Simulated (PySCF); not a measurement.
**Al2H4Cl2 (SMILES [AlH2-]1[Cl+][AlH2-][Cl+]1) at BLYP/ANO-RCC-VDZP (sfX2C)**

Aim: the vertical ionisation energy of Al2H4Cl2 at BLYP/ANO-RCC-VDZP (sfX2C), from 2 runs. Input form: a Python script.

The calculation is run with PySCF 2.14.0.

## (1) The system as given

Al2H4Cl2 has 8 atoms, charge 0, and is taken as a singlet. SMILES: `[AlH2-]1[Cl+][AlH2-][Cl+]1`. The shape is that of a PBE0-D4/def2-TZVP optimisation.

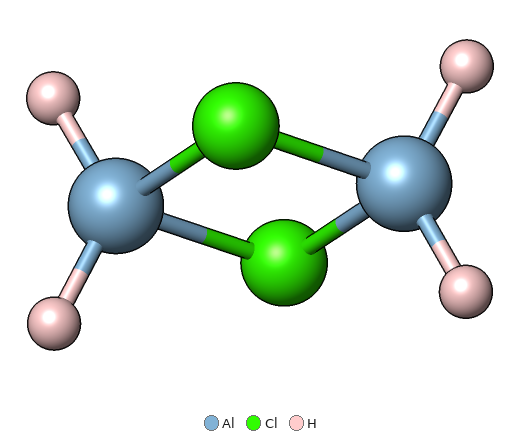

The structure, seen from a chosen angle (aluminium light blue, chlorine green, hydrogen pink).

## (2) A single-point energy at BLYP/ANO-RCC-VDZP (sfX2C)

Input file job.py:

```python
from pyscf import gto, dft

system = gto.Mole()
system.atom = '''
Al    -1.214527     2.777897    -0.346576
Cl     2.495194     1.257046     1.331501
Al     1.214716    -2.777897     0.346198
Cl    -2.504076    -1.258558    -1.312793
H     -0.574477     4.178373    -2.888824
H     -2.899785     3.778507     1.887836
H      2.896572    -3.760177    -1.899175
H      0.586571    -4.195192     2.882021
'''
system.charge = 0
system.verbose = 4
system.basis = 'ano-rcc-vdzp'
system.spin = 0
system.unit = 'bohr'
system.max_memory = 1860
system.build()

mf = dft.RKS(system, xc='blyp')
mf = mf.x2c()
mf.conv_tol = 1e-10
mf.grids.level = 4
mf.kernel()
if not mf.converged:
    mf = mf.newton().run(mf.mo_coeff, mf.mo_occ)

energy = mf.e_tot
print('E = %.10f Eh' % energy)
```

Run with:

```sh
OMP_NUM_THREADS=1 python job.py
```

Output:

```text
PySCF version 2.14.0

[INPUT] num. atoms = 8
[INPUT] num. electrons = 64
[INPUT] charge = 0
[INPUT] spin (= nelec alpha-beta = 2S) = 0
[INPUT] symmetry False subgroup None
[INPUT] Mole.unit = bohr
[INPUT] Symbol           X                Y                Z      unit          X                Y                Z       unit  Magmom
[INPUT]  1 Al    -0.642700010447   1.469999786683  -0.183400121052 AA   -1.214527000000   2.777897000000  -0.346576000000 Bohr   0.0
[INPUT]  2 Cl     1.320399801624   0.665200096278   0.704599985517 AA    2.495194000000   1.257046000000   1.331501000000 Bohr   0.0
[INPUT]  3 Al     0.642800024940  -1.469999786683   0.183200092066 AA    1.214716000000  -2.777897000000   0.346198000000 Bohr   0.0
[INPUT]  4 Cl    -1.325099953612  -0.666000212221  -0.694700138255 AA   -2.504076000000  -1.258558000000  -1.312793000000 Bohr   0.0
[INPUT]  5 H     -0.304000136598   2.211099770323  -1.528699827159 AA   -0.574477000000   4.178373000000  -2.888824000000 Bohr   0.0
[INPUT]  6 H     -1.534500138568   1.999499795702   0.998999789154 AA   -2.899785000000   3.778507000000   1.887836000000 Bohr   0.0
[INPUT]  7 H      1.532799892189  -1.989799977426  -1.005000129549 AA    2.896572000000  -3.760177000000  -1.899175000000 Bohr   0.0
[INPUT]  8 H      0.310400005787  -2.220000001834   1.525099834593 AA    0.586571000000  -4.195192000000   2.882021000000 Bohr   0.0

nuclear repulsion = 325.400274694462
number of shells = 20
number of NR pGTOs = 392
number of NR cGTOs = 92
basis = ano-rcc-vdzp
ecp = {}

******** <class 'pyscf.x2c.sfx2c1e.sfX2C1eRKS'> ********
method = sfX2C1eRKS
initial guess = minao
damping factor = 0
level_shift factor = 0
DIIS = <class 'pyscf.scf.diis.CDIIS'>
diis_start_cycle = 1
diis_space = 8
diis_damp = 0
SCF conv_tol = 1e-10
SCF conv_tol_grad = None
SCF max_cycles = 50
direct_scf = True
direct_scf_tol = 1e-13
XC library pyscf.dft.libxc version 7.0.0
    S. Lehtola, C. Steigemann, M. J.T. Oliveira, and M. A.L. Marques.,  SoftwareX 7, 1–5 (2018)
XC functionals = blyp
    A. D. Becke.,  Phys. Rev. A 38, 3098 (1988)
    C. Lee, W. Yang, and R. G. Parr.,  Phys. Rev. B 37, 785 (1988)
    B. Miehlich, A. Savin, H. Stoll, and H. Preuss.,  Chem. Phys. Lett. 157, 200 (1989)
radial grids:
    Treutler-Ahlrichs [JCP 102, 346 (1995); DOI:10.1063/1.469408] (M4) radial grids

becke partition: Becke, JCP 88, 2547 (1988); DOI:10.1063/1.454033
pruning grids: <function nwchem_prune>
grids dens level: 4
symmetrized grids: False
atomic radii adjust function: <function treutler_atomic_radii_adjust>
small_rho_cutoff = 0

******** <class 'pyscf.x2c.sfx2c1e.SpinFreeX2CHelper'> ********
approx = 1e
xuncontract = 1
Set gradient conv threshold to 1e-05
Initial guess from minao.
tot grids = 177592
init E= -1411.61567132174
  HOMO = -0.303333152929955  LUMO = -0.0635850919987524  gap/eV = 6.52388
cycle= 1 E= -1411.52544536406  delta_E= 0.0902  |g|= 0.332  |ddm|= 3.33
  HOMO = -0.240266378144927  LUMO = -0.0582950379809737  gap/eV = 4.95169
cycle= 2 E= -1411.52442800549  delta_E= 0.00102  |g|= 0.36  |ddm|= 0.872
  HOMO = -0.252723635343084  LUMO = -0.0538104755461006  gap/eV = 5.41270
cycle= 3 E= -1411.56170542809  delta_E= -0.0373  |g|= 0.0613  |ddm|= 0.465
  HOMO = -0.259213739288515  LUMO = -0.0552942212102261  gap/eV = 5.54893
cycle= 4 E= -1411.56318789263  delta_E= -0.00148  |g|= 0.00826  |ddm|= 0.105
  HOMO = -0.259727157612371  LUMO = -0.0556885512030476  gap/eV = 5.55217
cycle= 5 E= -1411.56320685933  delta_E= -1.9e-05  |g|= 0.00177  |ddm|= 0.00916
  HOMO = -0.259655600776581  LUMO = -0.0557578770242952  gap/eV = 5.54834
cycle= 6 E= -1411.56320774043  delta_E= -8.81e-07  |g|= 0.000826  |ddm|= 0.00344
  HOMO = -0.25959278267295  LUMO = -0.0556879247979873  gap/eV = 5.54853
cycle= 7 E= -1411.56320796226  delta_E= -2.22e-07  |g|= 3.25e-05  |ddm|= 0.00103
  HOMO = -0.259586833699437  LUMO = -0.0556825106644414  gap/eV = 5.54852
cycle= 8 E= -1411.56320796269  delta_E= -4.32e-10  |g|= 5.14e-06  |ddm|= 7.19e-05
  HOMO = -0.259587463803066  LUMO = -0.0556831009516836  gap/eV = 5.54852
cycle= 9 E= -1411.5632079627  delta_E= -1.25e-11  |g|= 7.97e-07  |ddm|= 1.04e-05
  HOMO = -0.259587462270208  LUMO = -0.0556831212787303  gap/eV = 5.54852
Extra cycle  E= -1411.5632079627  delta_E= -4.55e-13  |g|= 1.15e-06  |ddm|= 2.4e-06
converged SCF energy = -1411.5632079627
E = -1411.5632079627 Eh
```

Run time: 30 s. Hardware: 1 thread of Arm Neoverse V2, shared host; peak memory 0.48 GiB.

## (3) The doublet cation at the same level

Input file input.py:

```python
from pyscf import gto, dft

system = gto.M(
    atom='''
Al    -1.214527     2.777897    -0.346576
Cl     2.495194     1.257046     1.331501
Al     1.214716    -2.777897     0.346198
Cl    -2.504076    -1.258558    -1.312793
H     -0.574477     4.178373    -2.888824
H     -2.899785     3.778507     1.887836
H      2.896572    -3.760177    -1.899175
H      0.586571    -4.195192     2.882021
''',
    unit='bohr',
    max_memory=1860,
    basis='ano-rcc-vdzp',
    charge=1,
    verbose=3,
    spin=1,
)

mf = dft.UKS(system)
mf.xc = 'blyp'
mf = mf.x2c()
mf.grids.level = 4
mf.conv_tol = 1e-10
mf.kernel()
if not mf.converged:
    mf = mf.newton().run(mf.mo_coeff, mf.mo_occ)

e_tot = mf.e_tot
print('E(%s) = %.9f' % ('BLYP', e_tot))
```

Run with:

```sh
OMP_NUM_THREADS=1 python input.py
```

Output:

```text
WARN: HOMO -0.303333152929956 >= LUMO -0.303333152929955

converged SCF energy = -1411.20979635952  <S^2> = 0.75449481  2S+1 = 2.0044898
E(BLYP) = -1411.209796360
```

Wall time 45 s (1 thread of Arm Neoverse V2, shared host); peak memory 0.49 GiB.

## (4) Outcome

At BLYP/ANO-RCC-VDZP (sfX2C):

| quantity | value |
| --- | --- |
| singlet Al2H4Cl2: total energy | -1411.56321 Eh |
| singlet Al2H4Cl2: dipole moment | 0.00 D |
| singlet Al2H4Cl2: HOMO energy | -7.06 eV |
| singlet Al2H4Cl2: LUMO energy | -1.52 eV |
| singlet Al2H4Cl2: HOMO–LUMO gap | 5.55 eV |
| doublet cation: total energy | -1411.20980 Eh |
| doublet cation: HOMO energy (highest over α and β) | -12.69 eV |
| doublet cation: LUMO energy (lowest over α and β) | -12.18 eV |
| doublet cation: ⟨S²⟩ | 0.754 |
| vertical ionisation energy (to the doublet cation) | 9.617 eV |

**Reading.** The vertical ionisation energy comes to 9.62 eV (222 kcal/mol). −ε(HOMO) before ionisation, 7.06 eV, is 2.55 eV below this ionisation energy.
